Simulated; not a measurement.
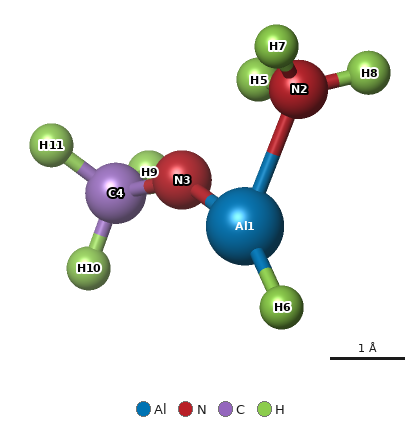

Fig. 1: The input geometry (ball-and-stick view, seen at a tilt; atoms are numbered from 1 in the order of the input). Sticks mark near contacts. Bond lengths as drawn: Al–H 1.58 Å, Al–N 1.67 to 2.02 Å, C–H 1.10 Å, C–N 1.40 Å and H–N 0.92 to 1.01 Å.

## Run report: CH₇AlN₂, geometry relaxation

- system: CH₇AlN₂
- method: RKS PBE0-D4/def2-TZVP

The geometry is a transition state displaced along its imaginary mode. The reaction was set up to form N2–H5 and to break Al1–N2 and N3–H5 (atoms counted from 1 in the order of the input); sticks are drawn by distance alone. Figures and captions count atoms from 1; the log counts them from 0 in places.

## Log
```
Functional definition: PBE0
  name "PBE0"
  cite "Adamo & Barone, J. Chem. Phys. 110, 6158 (1999) doi:10.1063/1.478522"
  cite "Perdew, Burke & Ernzerhof, Phys. Rev. Lett. 77, 3865 (1996) doi:10.1103/PhysRevLett.77.3865"
  parent pbe
  parameter a = 0.25
  parameter kappa = 0.804
  parameter beta = 0.06672455060314922
  exchange = (1 - a)*pbe_x(kappa = kappa, mu = beta*pi^2/3) + a*exact_x
  correlation = pbe_c(beta = beta)
1077 factors; their error is unknown
mean field evaluation 1: about -10703.3934 eV, gradient 9.1e1 eV
mean field evaluation 2: about -10584.2479 eV, gradient 1.8e2 eV
mean field evaluation 4: about -10720.2840 eV, gradient 1.7e1 eV
mean field evaluation 8: about -10720.8286 eV, gradient 1.9e-1 eV
mean field evaluation 16: about -10720.8388 eV, gradient 4.8e-4 eV
mean field -10720.83878510 eV, -393.9835585069 hartree, gradient 1.9e-5 eV, S^2 0.000000; 0 other end points of the search recorded, 0 dependent functions left out
the calculation of the forces begins
reference -10720.83882259 eV, -393.9835598846 hartree; 20, 20 occupied and 152, 152 virtual orbitals, 1077 factors
relax step   1: F+E_penalty+E_count = -10720.98927356 eV  Δ(F+E_penalty+E_count) = +0.000e0 eV  max|allowed force component| = 4.897e0 eV/Å  Δτ_max = 0.0000 Å  (29 SCF iters, accepted)
these checks for a lower state are left out or cut short: starts, cluster_reference, orbital_swaps, neighbouring_geometries, increment
1077 factors; their error is unknown
mean field -10721.28328335 eV, -393.9998935164 hartree, gradient 1.8e-5 eV, S^2 0.000000; 0 other end points of the search recorded, 0 dependent functions left out
the calculation of the forces begins
reference -10721.28332095 eV, -393.9998948980 hartree; 20, 20 occupied and 152, 152 virtual orbitals, 1077 factors
relax step   2: F+E_penalty+E_count = -10721.43096271 eV  Δ(F+E_penalty+E_count) = -4.417e-1 eV  max|allowed force component| = 7.951e-1 eV/Å  Δτ_max = 0.1611 Å  (32 SCF iters, accepted)
these checks for a lower state are left out or cut short: starts, cluster_reference, orbital_swaps, neighbouring_geometries, increment
1077 factors; their error is unknown
mean field evaluation 32: about -10721.3039 eV, gradient 8.1e-6 eV
mean field -10721.30390890 eV, -394.0006514912 hartree, gradient 8.2e-6 eV, S^2 0.000000; 0 other end points of the search recorded, 0 dependent functions left out
the calculation of the forces begins
reference -10721.30394636 eV, -394.0006528678 hartree; 20, 20 occupied and 152, 152 virtual orbitals, 1077 factors
relax step   3: F+E_penalty+E_count = -10721.45185790 eV  Δ(F+E_penalty+E_count) = -2.090e-2 eV  max|allowed force component| = 1.734e-1 eV/Å  Δτ_max = 0.0859 Å  (33 SCF iters, accepted)
these checks for a lower state are left out or cut short: starts, cluster_reference, orbital_swaps, neighbouring_geometries, increment
1077 factors; their error is unknown
mean field -10721.30702653 eV, -394.0007660621 hartree, gradient 7.7e-6 eV, S^2 0.000000; 0 other end points of the search recorded, 0 dependent functions left out
the calculation of the forces begins
reference -10721.30706398 eV, -394.0007674384 hartree; 20, 20 occupied and 152, 152 virtual orbitals, 1077 factors
relax step   4: F+E_penalty+E_count = -10721.45475486 eV  Δ(F+E_penalty+E_count) = -2.897e-3 eV  max|allowed force component| = 7.150e-2 eV/Å  Δτ_max = 0.0159 Å  (33 SCF iters, accepted)
these checks for a lower state are left out or cut short: starts, cluster_reference, orbital_swaps, neighbouring_geometries, increment
1077 factors; their error is unknown
mean field -10721.30745081 eV, -394.0007816541 hartree, gradient 7.4e-6 eV, S^2 0.000000; 0 other end points of the search recorded, 0 dependent functions left out
the calculation of the forces begins
reference -10721.30748825 eV, -394.0007830301 hartree; 20, 20 occupied and 152, 152 virtual orbitals, 1077 factors
relax step   5: F+E_penalty+E_count = -10721.45502946 eV  Δ(F+E_penalty+E_count) = -2.746e-4 eV  max|allowed force component| = 1.136e-1 eV/Å  Δτ_max = 0.0351 Å  (33 SCF iters, accepted)
these checks for a lower state are left out or cut short: starts, cluster_reference, orbital_swaps, neighbouring_geometries, increment
1077 factors; their error is unknown
mean field -10721.30824259 eV, -394.0008107514 hartree, gradient 7.5e-6 eV, S^2 0.000000; 0 other end points of the search recorded, 0 dependent functions left out
the calculation of the forces begins
reference -10721.30828002 eV, -394.0008121270 hartree; 20, 20 occupied and 152, 152 virtual orbitals, 1077 factors
relax step   6: F+E_penalty+E_count = -10721.45597957 eV  Δ(F+E_penalty+E_count) = -9.501e-4 eV  max|allowed force component| = 2.369e-2 eV/Å  Δτ_max = 0.0080 Å  (34 SCF iters, accepted)
these checks for a lower state are left out or cut short: starts, cluster_reference, orbital_swaps, neighbouring_geometries, increment
1077 factors; their error is unknown
mean field -10721.30832669 eV, -394.0008138422 hartree, gradient 7.4e-6 eV, S^2 0.000000; 0 other end points of the search recorded, 0 dependent functions left out
the calculation of the forces begins
reference -10721.30836412 eV, -394.0008152175 hartree; 20, 20 occupied and 152, 152 virtual orbitals, 1077 factors
relax step   7: F+E_penalty+E_count = -10721.45607249 eV  Δ(F+E_penalty+E_count) = -9.292e-5 eV  max|allowed force component| = 1.568e-2 eV/Å  Δτ_max = 0.0066 Å  (34 SCF iters, accepted)
these checks for a lower state are left out or cut short: starts, cluster_reference, orbital_swaps, neighbouring_geometries, increment
1077 factors; their error is unknown
mean field evaluation 64: about -10721.3082 eV, gradient 3.6e-1 eV
mean field -10721.30834886 eV, -394.0008146569 hartree, gradient 7.5e-6 eV, S^2 0.000000; 0 other end points of the search recorded, 0 dependent functions left out
the calculation of the forces begins
reference -10721.30838629 eV, -394.0008160323 hartree; 20, 20 occupied and 152, 152 virtual orbitals, 1077 factors
relax step   8: F+E_penalty+E_count = -10721.45608488 eV  Δ(F+E_penalty+E_count) = -1.239e-5 eV  max|allowed force component| = 1.318e-3 eV/Å  Δτ_max = 0.0022 Å  (35 SCF iters, accepted)
```

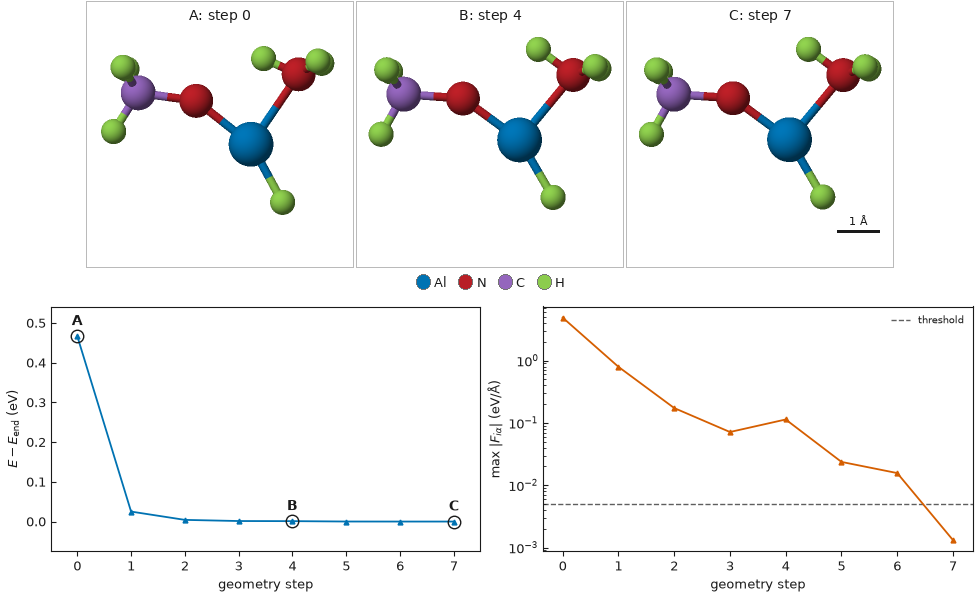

Fig. 2: Frames of the relaxation (ball-and-stick view, seen at a tilt) above the curves, on which the letters mark them (the first geometry is step 0 here and step 1 in the log).

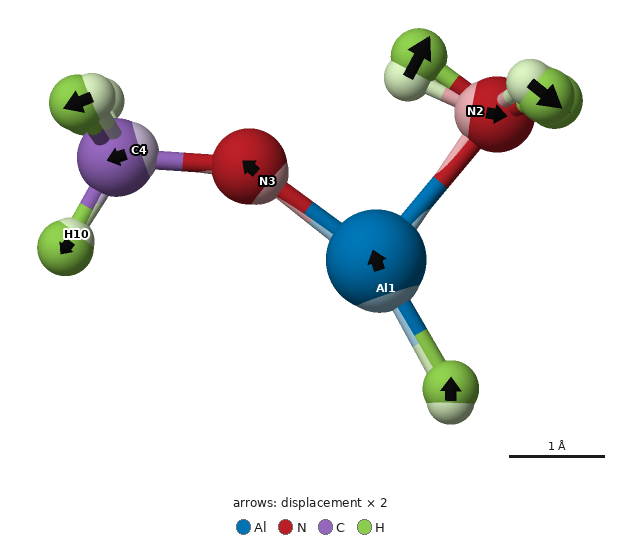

Fig. 3: Start (faint) and end (solid) with the displacements as black arrows, magnified 2 times (ball-and-stick view, seen at a tilt). The two geometries are laid on each other by the best rigid fit. Over 7 geometry steps the energy falls by 0.467 eV. The largest force component goes from 4.9 to 0.0013 eV/Å. H5 moves most after the best rigid fit: 0.25 Å. Largest moves by element: H 0.25 Å, Al 0.11 Å, N 0.11 Å, C 0.11 Å. Among the contacts that change: N2–H5 0.918 → 1.035 Å, N3–C4 1.402 → 1.419 Å, Al1–N2 2.021 → 2.008 Å, C4–H10 1.096 → 1.101 Å. Among the angles that change: N2–Al1–N3 85.9° → 93.5°, N2–Al1–H6 117.2° → 110.1°, Al1–N2–H5 79.9° → 86.8°. (Atoms are counted from 1 in the order of the input.)

```
1077 factors; their error is unknown
mean field -10721.30834886 eV, -394.0008146569 hartree, gradient 7.5e-6 eV, S^2 0.000000; 1 other end points of the search recorded, 0 dependent functions left out
the calculation of the forces begins
reference -10721.30838629 eV, -394.0008160323 hartree; 20, 20 occupied and 152, 152 virtual orbitals, 1077 factors
Total energy: -10721.45612231 eV, -394.0062452308 hartree
Atom 0 at    -0.096536    -0.739492     0.975943 Å, force     0.000304     0.000711    -0.001318 eV/Å
Atom 1 at     1.682524    -1.128676     0.129588 Å, force     0.000231     0.000805    -0.000725 eV/Å
Atom 2 at    -0.494908     0.429771    -0.157911 Å, force    -0.001005     0.000113     0.001053 eV/Å
Atom 3 at    -1.443851     1.380729    -0.615308 Å, force     0.001033    -0.000907     0.000190 eV/Å
Atom 4 at     1.440619    -0.407450    -0.572461 Å, force    -0.000052    -0.000306     0.000214 eV/Å
Atom 5 at    -0.304014    -1.656099     2.251026 Å, force    -0.000809     0.000200     0.000217 eV/Å
Atom 6 at     2.531657    -0.872060     0.620289 Å, force     0.000110    -0.000556    -0.000026 eV/Å
Atom 7 at     1.831473    -2.024042    -0.321850 Å, force     0.000331    -0.000037     0.000317 eV/Å
Atom 8 at    -1.760659     1.170529    -1.649342 Å, force    -0.000067     0.000118    -0.000248 eV/Å
Atom 9 at    -2.367956     1.450039    -0.020236 Å, force    -0.000122    -0.000341     0.000646 eV/Å
Atom 10 at    -1.018550     2.396751    -0.639635 Å, force     0.000046     0.000200    -0.000322 eV/Å
Dipole moment:     0.931685    -0.586363     0.024815 e Å
```

## Trajectory as extended XYZ (Å, eV, eV/Å), 8 frames, from step=1 to step=8
```
11
Properties=species:S:1:pos:R:3:forces:R:3 step=1 energy=-10720.98927
Al   -0.1323   -0.7944    1.0705    0.0170  -0.0717   0.0757
N     1.6136   -1.0509    0.0851    2.9373  -4.8965   3.8136
N    -0.4776    0.3618   -0.0891   -0.0626  -0.0751   0.1433
C    -1.3522    1.3237   -0.6137   -0.1511   0.2460  -0.1926
H     1.2317   -0.3963   -0.4333   -2.5496   4.8368  -4.0356
H    -0.3779   -1.6906    2.3513    0.0860  -0.0222  -0.0374
H     2.4887   -0.7181    0.4701    0.0543  -0.1533   0.1036
H     1.7857   -1.8771   -0.4744    0.0749  -0.1139   0.1327
H    -1.6138    1.0909   -1.6594   -0.0927   0.0626   0.0210
H    -2.2919    1.4341   -0.0615   -0.2080   0.1476  -0.0261
H    -0.8741    2.3169   -0.6456   -0.1055   0.0396   0.0019
11
Properties=species:S:1:pos:R:3:forces:R:3 step=2 energy=-10721.43096
Al   -0.1086   -0.7611    1.0126    0.0310   0.0485  -0.0836
N     1.6776   -1.1166    0.1176    0.2697  -0.7720   0.7494
N    -0.5101    0.4096   -0.1226    0.1398  -0.2118   0.1570
C    -1.4241    1.3692   -0.6159    0.0280   0.1075  -0.1523
H     1.3408   -0.3975   -0.5128   -0.1650   0.7478  -0.7951
H    -0.3145   -1.6760    2.2861    0.0096  -0.0064   0.0007
H     2.5435   -0.8336    0.5683   -0.1436  -0.0168  -0.0477
H     1.8410   -1.9902   -0.3752   -0.0587   0.1231   0.0656
H    -1.7107    1.1523   -1.6587   -0.0276  -0.0017   0.0359
H    -2.3621    1.4687   -0.0520   -0.0494  -0.0059   0.0436
H    -0.9729    2.3751   -0.6474   -0.0338  -0.0123   0.0265
11
Properties=species:S:1:pos:R:3:forces:R:3 step=3 energy=-10721.45186
Al   -0.1053   -0.7542    1.0018    0.0937   0.0545  -0.1380
N     1.6758   -1.1154    0.1176   -0.0551   0.0253   0.0153
N    -0.5064    0.4149   -0.1315    0.0160  -0.0008  -0.0095
C    -1.4310    1.3737   -0.6163   -0.0394   0.0264  -0.0032
H     1.4007   -0.3842   -0.5729    0.0552  -0.1734   0.1700
H    -0.3039   -1.6729    2.2743    0.0101  -0.0117   0.0069
H     2.5297   -0.8576    0.6023   -0.0525   0.0305  -0.0529
H     1.8296   -2.0093   -0.3380   -0.0261   0.0727  -0.0185
H    -1.7318    1.1591   -1.6550    0.0091  -0.0035   0.0178
H    -2.3653    1.4614   -0.0404   -0.0103  -0.0004   0.0082
H    -0.9923    2.3847   -0.6418   -0.0007  -0.0196   0.0039
11
Properties=species:S:1:pos:R:3:forces:R:3 step=4 energy=-10721.45476
Al   -0.1003   -0.7484    0.9909    0.0320   0.0133  -0.0409
N     1.6798   -1.1243    0.1257   -0.0715   0.0391   0.0072
N    -0.5063    0.4213   -0.1394    0.0447  -0.0330   0.0084
C    -1.4371    1.3782   -0.6173   -0.0208   0.0147  -0.0033
H     1.4046   -0.3955   -0.5622    0.0613  -0.0683   0.0377
H    -0.2956   -1.6693    2.2634   -0.0074  -0.0007   0.0063
H     2.5333   -0.8628    0.6065   -0.0190   0.0258  -0.0144
H     1.8331   -2.0149   -0.3339   -0.0206   0.0228  -0.0170
H    -1.7410    1.1646   -1.6548    0.0026  -0.0007   0.0090
H    -2.3693    1.4611   -0.0368    0.0008  -0.0043   0.0049
H    -1.0013    2.3901   -0.6419   -0.0021  -0.0088   0.0021
11
Properties=species:S:1:pos:R:3:forces:R:3 step=5 energy=-10721.45503
Al   -0.0988   -0.7420    0.9815   -0.0079   0.0241  -0.0238
N     1.6842   -1.1274    0.1264   -0.0315  -0.0020   0.0267
N    -0.5017    0.4296   -0.1526    0.0804  -0.1136   0.0794
C    -1.4442    1.3819   -0.6165   -0.0135   0.0104  -0.0021
H     1.4363   -0.4051   -0.5736    0.0155  -0.0257   0.0201
H    -0.3034   -1.6647    2.2627    0.0181   0.0612  -0.0885
H     2.5345   -0.8708    0.6165   -0.0277   0.0068  -0.0191
H     1.8340   -2.0236   -0.3247   -0.0124   0.0317   0.0011
H    -1.7551    1.1718   -1.6524   -0.0084  -0.0063   0.0020
H    -2.3705    1.4537   -0.0256   -0.0100   0.0105  -0.0053
H    -1.0154    2.3965   -0.6413   -0.0026   0.0030   0.0095
11
Properties=species:S:1:pos:R:3:forces:R:3 step=6 energy=-10721.45598
Al   -0.0971   -0.7416    0.9797   -0.0046  -0.0114   0.0169
N     1.6811   -1.1272    0.1285   -0.0062  -0.0032   0.0087
N    -0.4989    0.4277   -0.1525    0.0194  -0.0148   0.0044
C    -1.4422    1.3802   -0.6159   -0.0071   0.0039   0.0004
H     1.4324   -0.4051   -0.5704    0.0044   0.0027  -0.0068
H    -0.3008   -1.6610    2.2561    0.0021   0.0180  -0.0237
H     2.5313   -0.8688    0.6164   -0.0007  -0.0001  -0.0011
H     1.8308   -2.0214   -0.3252    0.0000   0.0016  -0.0001
H    -1.7542    1.1695   -1.6513   -0.0037  -0.0014  -0.0005
H    -2.3688    1.4527   -0.0253   -0.0025   0.0023  -0.0008
H    -1.0138    2.3949   -0.6400   -0.0012   0.0024   0.0025
11
Properties=species:S:1:pos:R:3:forces:R:3 step=7 energy=-10721.45607
Al   -0.0970   -0.7402    0.9772   -0.0003   0.0133  -0.0157
N     1.6818   -1.1282    0.1295   -0.0001  -0.0001   0.0002
N    -0.4953    0.4294   -0.1570    0.0027  -0.0103   0.0105
C    -1.4434    1.3806   -0.6155    0.0015  -0.0013   0.0006
H     1.4386   -0.4069   -0.5719   -0.0014   0.0018  -0.0013
H    -0.3025   -1.6573    2.2517   -0.0032  -0.0015   0.0040
H     2.5311   -0.8711    0.6194    0.0020  -0.0010   0.0013
H     1.8309   -2.0232   -0.3225    0.0012  -0.0021   0.0001
H    -1.7591    1.1702   -1.6498   -0.0016   0.0001   0.0000
H    -2.3680    1.4505   -0.0213    0.0001   0.0002  -0.0001
H    -1.0174    2.3963   -0.6398   -0.0010   0.0009   0.0004
11
Properties=species:S:1:pos:R:3:forces:R:3 step=8 energy=-10721.45608
Al   -0.0965   -0.7395    0.9759    0.0003   0.0007  -0.0013
N     1.6825   -1.1287    0.1296    0.0002   0.0008  -0.0007
N    -0.4949    0.4298   -0.1579   -0.0010   0.0001   0.0011
C    -1.4439    1.3807   -0.6153    0.0010  -0.0009   0.0002
H     1.4406   -0.4074   -0.5725   -0.0001  -0.0003   0.0002
H    -0.3040   -1.6561    2.2510   -0.0008   0.0002   0.0002
H     2.5317   -0.8721    0.6203    0.0001  -0.0006   0.0000
H     1.8315   -2.0240   -0.3219    0.0003   0.0000   0.0003
H    -1.7607    1.1705   -1.6493   -0.0001   0.0001  -0.0002
H    -2.3680    1.4500   -0.0202   -0.0001  -0.0003   0.0006
H    -1.0186    2.3968   -0.6396    0.0000   0.0002  -0.0003
```

This output came from the following input.

## Input file
```yaml
crystal:
  periodic: [false, false, false]
  atoms:
    - {symbol: Al, position_ang: [-0.132347, -0.794381, 1.070522]}
    - {symbol: N, position_ang: [1.613555, -1.050910, 0.085078]}
    - {symbol: N, position_ang: [-0.477568, 0.361804, -0.089062]}
    - {symbol: C, position_ang: [-1.352176, 1.323659, -0.613678]}
    - {symbol: H, position_ang: [1.231663, -0.396304, -0.433265]}
    - {symbol: H, position_ang: [-0.377949, -1.690624, 2.351294]}
    - {symbol: H, position_ang: [2.488727, -0.718055, 0.470139]}
    - {symbol: H, position_ang: [1.785656, -1.877062, -0.474384]}
    - {symbol: H, position_ang: [-1.613796, 1.090921, -1.659430]}
    - {symbol: H, position_ang: [-2.291904, 1.434075, -0.061475]}
    - {symbol: H, position_ang: [-0.874062, 2.316877, -0.645638]}
basis:
  gaussian: {orbitals: def2-TZVP}
hamiltonian: {xc: pbe0, dispersion: d4}
relax: {f_tol: 0.005, max_steps: 200}
```

Run as:
```bash
dft run in.yaml --threads 4 --pin off --events-out ev --progress --plain --max-ram 9574MiB
```

## Key numbers

| quantity | value |
| --- | --- |
| outcome | converged |
| total energy | −10721.4561 eV |
| mean-field energy | −10721.3084 eV |
| dispersion energy | −0.1477 eV |
| SCF solution under orbital rotations | stable |
| largest force (length of the vector) at the end | 0.002 eV/Å |
| dipole moment | 5.29 D |
| hardware | 4 threads of Arm Neoverse V1, 23 GiB of memory available, shared host |
| wall time | 18 s (CPU time 66 s) |
| peak memory | 0.38 GiB |
